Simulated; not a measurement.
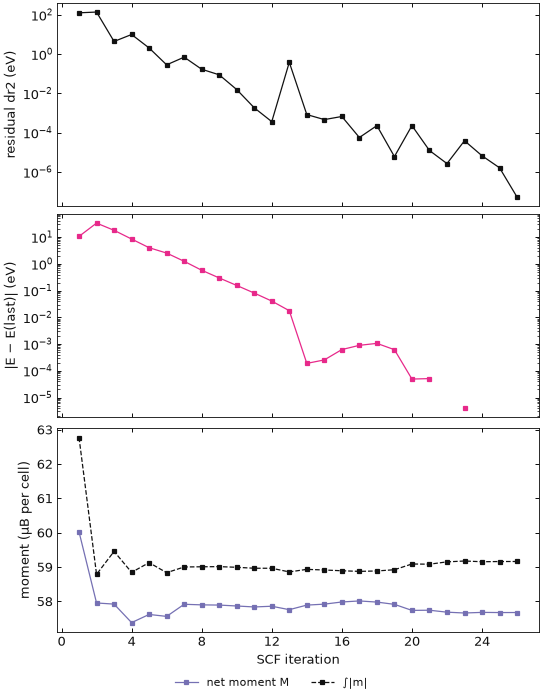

The plot shows the SCF iterations of a calculation: density residual dr2, distance of the Harris–Foulkes energy from its last value, magnetic moments. Energy differences below 3 × 10⁻⁶ eV aren't drawn. dr2 is the charge part; the magnetisation has a residual of its own.

- system: GdCoSi (P4/nmm, 24 atoms in the cell)
- method: DFT PBEsol, scalar-relativistic, plane waves, PAW; cutoff 420 eV, 4×4×4 k-mesh, Gaussian smearing of 0.05 eV, collinear spins

Q: Did the calculation converge?

A: Converged, in 26 iterations. The residual falls unevenly and jumps up by a factor of two or more 6 times on the way down, most sharply at step 13 (by about 3 orders of magnitude). The program keeps the magnetisation out of the quasi-Newton mixer until iteration 11 and then restarts the mixer with it. From the first spectrum the program read the system as a metal and chose the Kerker preconditioner. The state reached needn't be the lowest one.

Q: What happens to the magnetisation?

A: The net moment goes from 60.0 to 57.7 μB per cell. ∫|m| ends at 59.2 μB.

Cost: the PBEsol single point behind this (24 atoms in its input) took 69 s of wall time on 8 threads of Arm Neoverse V1, with a peak memory of 4.3 GiB. Command: `dft run input.yaml --threads 8 --pin off --max-ram 14336MiB --backend cpu --events-out ev --progress --plain --runs-dir out`. The host was shared, so the time is rough. The program was a development build.
